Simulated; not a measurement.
# How the atoms sit in Lu₂Se₃

Lu₂Se₃, orthorhombic, space group Fddd (No. 70), a = 8.025 Å, b = 11.265 Å and c = 23.928 Å. The picture shows the structure after relaxing cell and atoms with r²SCAN.

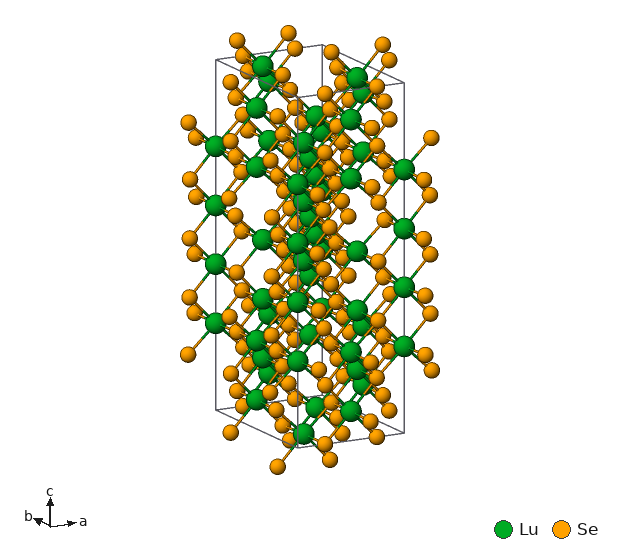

The frame is the conventional cell. Atoms beyond the cell are drawn where they complete the neighbours of those inside.

Around each Lu lie six Se, at the corners of an octahedron, 2.79–2.82 Å away. The LuSe₆ octahedra share edges and corners with one another. Each Se is bound to four Lu. The bonds link all atoms into one three-dimensional net.

With 16 formula units in a cell of 2163.2 Å³ the density is 7.21 g/cm³. The structure is taken as given: this run doesn't tell whether it is the form that the compound takes at room conditions.

Cost of the run (cell relaxation, r2SCAN, Lu2Se3, 20 atoms, k-mesh 4×4×4, cutoff 500 eV): 8.1 min of wall time on 4 threads of Intel Xeon Platinum 8488C (Sapphire Rapids), shared host.
